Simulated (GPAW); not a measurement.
# The refractive index n and extinction coefficient k of KBr

KBr (space group Fm3̄m, No. 225), with a = 6.600 Å. GPAW computed the response with LDA, with local fields in the random-phase approximation (RPA), on a mesh of 14 × 14 × 14 k-points, with Lorentzian lines of 0.20 eV full width, widened afterwards by a Gaussian of 0.35 eV to dampen the ripples of the k-mesh. The curves follow from the dielectric function.

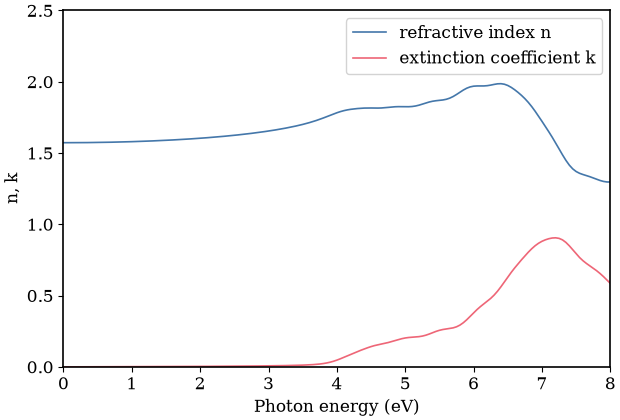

Far below the gap n is 1.57, and at 3 eV it has grown to 1.65. The smallest vertical gap on the mesh is 4.04 eV. n is largest at 6.4 eV, with 1.99.

Weak waves in the curves can still stem from the k-mesh. Excitons, which would raise the index near the gap, are left out. Since LDA tends to underestimate gaps, a measured index is probably lower.

Wall times in the study that this comes from, which may hold more runs than are used here (GPAW, LDA, KBr, 2 atoms, cutoff 450 eV), all on 1 thread of Intel Xeon Platinum 8375C at 2.90GHz (Ice Lake), shared host:

| run | k-mesh | local-field cutoff | wall time |
| --- | --- | --- | --- |
| SCF | 6×6×6 | – | 4.9 s |
| states at fixed density | 14×14×14 | – | 2.3 min |
| dielectric function | 14×14×14 | 60 eV | 23 s |

Each time is that of one step. Some steps read the files of earlier runs, which need not all be listed here.
